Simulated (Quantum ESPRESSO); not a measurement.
# BaS (Fm-3m): potentials for phonons

Wanted: the same phonon run on BaS (Fm-3m) at several levels.

Program: Quantum ESPRESSO 7.5. Level of theory: DFT LDA, scalar-relativistic, plane waves, PseudoDojo norm-conserving pseudopotentials. Results are calculated unless marked as measured.

### 1. Starting point

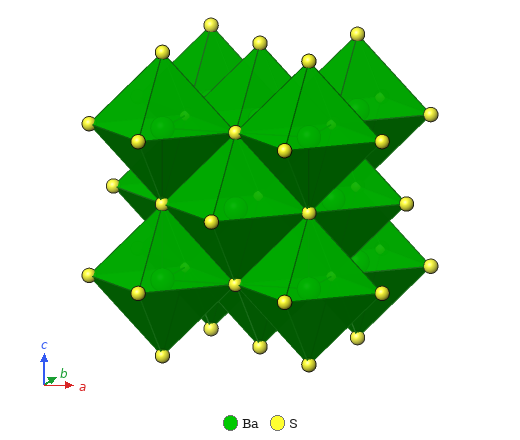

Start, viewed slightly off an axis; barium green, sulfur yellow. This picture shows the conventional cell, with its axes. Some periodic images of atoms are drawn too.

### 2. A first look

A cheap run with smearing and empty bands tells whether the crystal has a gap, which decides between fixed occupations and smearing later on.

The input, probe.in:

```
&control
   calculation = 'scf'
   prefix = 'x'
   outdir = './tmp'
   pseudo_dir = './pseudo'
   tprnfor = .true.
   tstress = .true.
   verbosity = 'high'
/
&system
   ibrav = 0
   nat = 2
   ntyp = 2
   ecutwfc = 57.0
   occupations = 'smearing'
   smearing = 'gaussian'
   degauss = 0.01
/
&electrons
   conv_thr = 1.0d-07
   mixing_beta = 0.7
   electron_maxstep = 100
/
ATOMIC_SPECIES
 Ba    137.3270  Ba.upf
 S      32.0600  S.upf
CELL_PARAMETERS angstrom
     0.000000000    3.193750000    3.193750000
     3.193750000    0.000000000    3.193750000
     3.193750000    3.193750000    0.000000000
ATOMIC_POSITIONS crystal
 Ba     0.000000000   0.000000000   0.000000000
 S      0.500000000   0.500000000   0.500000000
K_POINTS automatic
 6 6 6 0 0 0
```

Launch:

```bash
OMP_NUM_THREADS=1 mpirun -n 4 pw.x -nk 4 -in probe.in > probe.out
```

The program printed:

```text
[banners, grids, parts of the stress and lines that vanish by symmetry left out]
Program PWSCF v.7.5
     Message from routine setup:
     using ibrav=0 with symmetry is DISCOURAGED, use correct ibrav instead
[...]
kinetic-energy cutoff     =      57.0000  Ry
     charge density cutoff     =     228.0000  Ry
     scf convergence threshold =      1.0E-07
[...]
Exchange-correlation= SLA  PW   NOGX NOGC
                           (   1   4   0   0   0   0   0)
[...]
48 Sym. Ops., with inversion, found
[...]
(     0          1          0      )
                  (     0          0          1      )
[...]
( -0.0000000  1.0000000  0.0000000 )
                  ( -0.0000000  0.0000000  1.0000000 )
[...]
(     1          0         -1      )
                  (     0          0         -1      )
[...]
(  0.0000000 -1.0000000 -0.0000000 )
[...]
(    -1          1          0      )
                  (     0          1         -1      )
[...]
( -1.0000000  0.0000000 -0.0000000 )
                  ( -0.0000000  1.0000000 -0.0000000 )
[...]
number of k points=    16  Gaussian smearing, width (Ry)=  0.0100
[...]
End of self-consistent calculation
[...]
the Fermi energy is     6.5557 ev
!    total energy              =     -78.76843516 Ry
[...]
convergence has been achieved in   7 iterations
[...]
atom    1 type  1   force =     0.00000000    0.00000000   -0.00000000
     atom    2 type  2   force =    -0.00000000    0.00000000   -0.00000000
[...]
Total force =     0.000000     Total SCF correction =     0.000000
[...]
total   stress  (Ry/bohr**3)                   (kbar)     P=      -21.91
[...]
XML data file, charge density, pseudopotentials, collected wavefunctions

   JOB DONE.
```

Wall time 4.1 s (4 MPI ranks of Arm Neoverse V1, shared host); 16 s of CPU time.

Read from the output:

- volume per atom: 32.58 Å³
- pressure: -2.191 GPa
- gap on the k-mesh: 1.948 eV

A gap of 1.9 eV opens on this mesh, so the crystal is taken as an insulator; the start stands at -2.2 GPa.

### 3. Relaxing the cell and atoms

The relaxation runs at a cutoff a fifth above that of the response, since stress converges more slowly with the basis than frequencies do. Forces and stress are brought to rest with tight thresholds.

The input, relax.in:

```
&control
   calculation = 'vc-relax'
   prefix = 'x'
   outdir = './tmp'
   pseudo_dir = './pseudo'
   tprnfor = .true.
   tstress = .true.
   forc_conv_thr = 2.0d-05
   etot_conv_thr = 1.0d-07
   nstep = 40
/
&system
   ibrav = 0
   nat = 2
   ntyp = 2
   ecutwfc = 68
   occupations = 'fixed'
   nbnd = 10
/
&electrons
   conv_thr = 1.0d-11
   mixing_beta = 0.7
   electron_maxstep = 100
/
&ions
/
&cell
   press_conv_thr = 0.2
/
ATOMIC_SPECIES
 Ba    137.3270  Ba.upf
 S      32.0600  S.upf
CELL_PARAMETERS angstrom
     0.000000000    3.193750000    3.193750000
     3.193750000    0.000000000    3.193750000
     3.193750000    3.193750000    0.000000000
ATOMIC_POSITIONS crystal
 Ba     0.000000000   0.000000000   0.000000000
 S      0.500000000   0.500000000   0.500000000
K_POINTS automatic
 6 6 6 0 0 0
```

Launch:

```bash
OMP_NUM_THREADS=1 mpirun -n 4 pw.x -nk 4 -in relax.in > relax.out
```

The program printed:

```text
[banners, grids, parts of the stress and lines that vanish by symmetry left out]
[banner, memory and clock lines left out]
Program PWSCF v.7.5

[...]
kinetic-energy cutoff     =      68.0000  Ry
     charge density cutoff     =     272.0000  Ry
     scf convergence threshold =      1.0E-11
[...]
energy convergence thresh.=      1.0E-07
     force convergence thresh. =      2.0E-05
     press convergence thresh. =      2.0E-01
     Exchange-correlation= SLA  PW   NOGX NOGC
                           (   1   4   0   0   0   0   0)
[...]
48 Sym. Ops., with inversion, found
[...]
number of k points=    16
[...]
End of self-consistent calculation
[...]
highest occupied, lowest unoccupied level (ev):     5.6375    7.5855
!    total energy              =     -78.76844127 Ry
[...]
convergence has been achieved in  10 iterations
[...]
atom    1 type  1   force =    -0.00000000    0.00000000   -0.00000000
     atom    2 type  2   force =     0.00000000    0.00000000    0.00000000
     Total force =     0.000000     Total SCF correction =     0.000000
[...]
total   stress  (Ry/bohr**3)                   (kbar)     P=      -21.91
[...]
number of bfgs steps    =   0
[...]
CELL_PARAMETERS (angstrom)
[...]
ATOMIC_POSITIONS (crystal)
Ba               0.0000000000       -0.0000000000        0.0000000000
S                0.5000000000        0.5000000000        0.5000000000
[...]
New effective cutoffs (rho, wfc):  273.80   68.49
[...]
End of self-consistent calculation
[...]
highest occupied, lowest unoccupied level (ev):     5.7458    7.6748
!    total energy              =     -78.76909366 Ry
[...]
convergence has been achieved in   8 iterations
[...]
atom    1 type  1   force =     0.00000000    0.00000000    0.00000000
     atom    2 type  2   force =    -0.00000000   -0.00000000    0.00000000
     Total force =     0.000000     Total SCF correction =     0.000000
[...]
total   stress  (Ry/bohr**3)                   (kbar)     P=      -17.28
[...]
number of bfgs steps    =   1
[...]
CELL_PARAMETERS (angstrom)
[...]
ATOMIC_POSITIONS (crystal)
Ba               0.0000000000       -0.0000000000        0.0000000000
S                0.5000000000        0.5000000000        0.5000000000
[...]
New effective cutoffs (rho, wfc):  276.90   69.26
[...]
End of self-consistent calculation
[...]
highest occupied, lowest unoccupied level (ev):     5.9116    7.8108
!    total energy              =     -78.76976626 Ry
[...]
convergence has been achieved in  11 iterations
[...]
atom    1 type  1   force =     0.00000000    0.00000000    0.00000000
     atom    2 type  2   force =     0.00000000   -0.00000000    0.00000000
     Total force =     0.000000     Total SCF correction =     0.000000
[...]
total   stress  (Ry/bohr**3)                   (kbar)     P=       -9.82
[...]
number of bfgs steps    =   2
[...]
CELL_PARAMETERS (angstrom)
[...]
ATOMIC_POSITIONS (crystal)
[...]
New effective cutoffs (rho, wfc):  280.95   70.28
[...]
End of self-consistent calculation
[...]
highest occupied, lowest unoccupied level (ev):     6.1308    7.9891
!    total energy              =     -78.77005837 Ry
[...]
convergence has been achieved in  11 iterations
[...]
atom    1 type  1   force =    -0.00000000    0.00000000    0.00000000
     atom    2 type  2   force =     0.00000000   -0.00000000   -0.00000000
     Total force =     0.000000     Total SCF correction =     0.000000
[...]
total   stress  (Ry/bohr**3)                   (kbar)     P=        0.71
[...]
number of bfgs steps    =   3
[...]
CELL_PARAMETERS (angstrom)
[...]
ATOMIC_POSITIONS (crystal)
[...]
New effective cutoffs (rho, wfc):  280.68   70.21
[...]
End of self-consistent calculation
[...]
highest occupied, lowest unoccupied level (ev):     6.1160    7.9771
!    total energy              =     -78.77005979 Ry
[...]
convergence has been achieved in   9 iterations
[...]
atom    1 type  1   force =    -0.00000000    0.00000000    0.00000000
     atom    2 type  2   force =     0.00000000    0.00000000   -0.00000000
     Total force =     0.000000     Total SCF correction =     0.000000
[...]
total   stress  (Ry/bohr**3)                   (kbar)     P=       -0.03
[...]
number of bfgs steps    =   4
[...]
small trust_radius: resetting bfgs history
[...]
CELL_PARAMETERS (angstrom)
[...]
ATOMIC_POSITIONS (crystal)
[...]
New effective cutoffs (rho, wfc):  280.68   70.21
[...]
End of self-consistent calculation
[...]
highest occupied, lowest unoccupied level (ev):     6.1161    7.9772
!    total energy              =     -78.77005979 Ry
[...]
convergence has been achieved in   3 iterations
[...]
atom    1 type  1   force =    -0.00000000    0.00000000    0.00000000
     atom    2 type  2   force =     0.00000000    0.00000000   -0.00000000
     Total force =     0.000000     Total SCF correction =     0.000000
[...]
total   stress  (Ry/bohr**3)                   (kbar)     P=       -0.02
[...]
bfgs converged in   6 scf cycles and   5 bfgs steps
[...]
End of BFGS Geometry Optimization
     Final enthalpy           =     -78.7700597884 Ry
     File ./tmp/x.bfgs deleted, as requested
[...]
CELL_PARAMETERS (angstrom)
[...]
ATOMIC_POSITIONS (crystal)
Ba               0.0000000000       -0.0000000000       -0.0000000000
S                0.5000000000        0.5000000000        0.5000000000
[...]
Final scf calculation at the relaxed structure.
[...]
kinetic-energy cutoff     =      68.0000  Ry
     charge density cutoff     =     272.0000  Ry
     scf convergence threshold =      1.0E-13
[...]
press convergence thresh. =      2.0E-01
     Exchange-correlation= SLA  PW   NOGX NOGC
                           (   1   4   0   0   0   0   0)
[...]
48 Sym. Ops., with inversion, found
[...]
number of k points=    16
[...]
c_bands:  1 eigenvalues not converged
     c_bands:  1 eigenvalues not converged
     c_bands:  1 eigenvalues not converged
[...]
End of self-consistent calculation
[...]
highest occupied, lowest unoccupied level (ev):     6.1161    7.9772
!    total energy              =     -78.77005898 Ry
[...]
convergence has been achieved in  13 iterations
[...]
atom    1 type  1   force =     0.00000000    0.00000000    0.00000000
     atom    2 type  2   force =     0.00000000   -0.00000000   -0.00000000
     Total force =     0.000000     Total SCF correction =     0.000000
[...]
total   stress  (Ry/bohr**3)                   (kbar)     P=       -0.02
[...]
XML data file, charge density, pseudopotentials, collected wavefunctions
```

The job ended after 25 s (4 MPI ranks).

Step by step:

```
step  energy less that of the first step (eV)  largest force (eV/Å)  pressure (GPa)  volume (Å³)
   1                                   0.0000                0.0000           -2.19        65.15
   2                                  -0.0089                0.0000           -1.73        64.43
   3                                  -0.0180                0.0000           -0.98        63.35
   4                                  -0.0220                0.0000            0.07        61.98
   5                                  -0.0220                0.0000            0.00        62.08
   6                                  -0.0220                0.0000            0.00        62.07
   7                                  -0.0220                0.0000            0.00        62.07
```

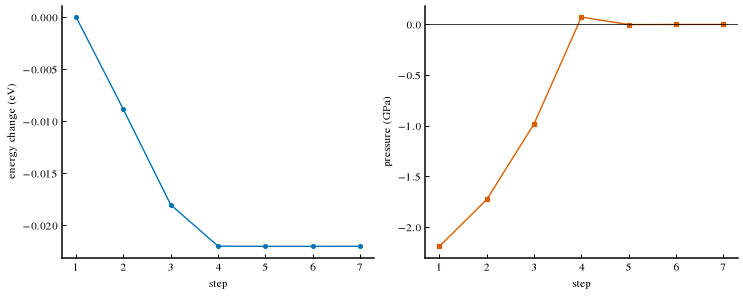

Energy and pressure along the relaxation.

```
conventional cell, symmetrised  before  after  change
                         a (Å)   6.388  6.285  -1.6 %
                         b (Å)   6.388  6.285  -1.6 %
                         c (Å)   6.388  6.285  -1.6 %
              volume (Å³/atom)   32.58  31.04  -4.7 %
```

Final coordinates:

```
Ba S
1.0
     0.00000    3.14263    3.14263
     3.14263    0.00000    3.14263
     3.14263    3.14263    0.00000
Ba S
1 1
Direct
  0.00000 0.00000 0.00000
  0.50000 0.50000 0.50000
```

The last row of the table of steps is pw.x's closing run on a basis chosen anew for the final cell, so its energy can jump.

Read from the output:

- volume per atom: 31.04 Å³
- pressure: -0.002 GPa
- gap on the k-mesh: 1.861 eV

The volume changes by -4.7 % from the cell with which this run began.

### 4. Ground state

The response is built on this ground state, so it is converged far tighter than an energy would need. With a gap, occupations are fixed, which also allows the response to an electric field.

The input, scf.in:

```
&control
   calculation = 'scf'
   prefix = 'x'
   outdir = './tmp'
   pseudo_dir = './pseudo'
   tprnfor = .true.
   tstress = .true.
/
&system
   ibrav = 0
   nat = 2
   ntyp = 2
   ecutwfc = 57.0
   occupations = 'fixed'
   nbnd = 10
/
&electrons
   conv_thr = 1.0d-12
   mixing_beta = 0.7
   electron_maxstep = 100
/
ATOMIC_SPECIES
 Ba    137.3270  Ba.upf
 S      32.0600  S.upf
CELL_PARAMETERS angstrom
     0.000000000    3.142634819    3.142634819
     3.142634819    0.000000000    3.142634819
     3.142634819    3.142634819    0.000000000
ATOMIC_POSITIONS crystal
 Ba     0.000000000   0.000000000   0.000000000
 S      0.500000000   0.500000000   0.500000000
K_POINTS automatic
 6 6 6 0 0 0
```

Launch:

```bash
OMP_NUM_THREADS=1 mpirun -n 4 pw.x -nk 4 -in scf.in > scf.out
```

The program printed:

```text
[banners, grids, parts of the stress and lines that vanish by symmetry left out]
[banner, memory and clock lines left out]
Program PWSCF v.7.5

[...]
kinetic-energy cutoff     =      57.0000  Ry
     charge density cutoff     =     228.0000  Ry
     scf convergence threshold =      1.0E-12
[...]
Exchange-correlation= SLA  PW   NOGX NOGC
                           (   1   4   0   0   0   0   0)
[...]
48 Sym. Ops., with inversion, found
[...]
number of k points=    16
[...]
End of self-consistent calculation
[...]
highest occupied, lowest unoccupied level (ev):     6.1161    7.9772
!    total energy              =     -78.77005279 Ry
[...]
convergence has been achieved in  12 iterations
[...]
atom    1 type  1   force =    -0.00000000    0.00000000    0.00000000
     atom    2 type  2   force =     0.00000000    0.00000000   -0.00000000
     Total force =     0.000000     Total SCF correction =     0.000000
[...]
total   stress  (Ry/bohr**3)                   (kbar)     P=       -0.04
[...]
XML data file, charge density, pseudopotentials, collected wavefunctions
```

Wall time 5 s (4 MPI ranks); 20 s of CPU time.

Numbers from this step:

- pressure: -0.004 GPa

The cell stands at -0.004 GPa, close enough for phonons.

(Part 1 of 3 ends here.)

[Host names and launcher messages were left out of these logs when they were recorded.]

[Logs are printed without paths, hosts, clocks, repeated set-up lines and the standing remarks that a program may print on its own settings, such as how far it seeks lower states.]

[Hosts, paths, dates, database ids (printed as entryN), source tags and the programs' standing remarks are cut or masked in the printed files.]
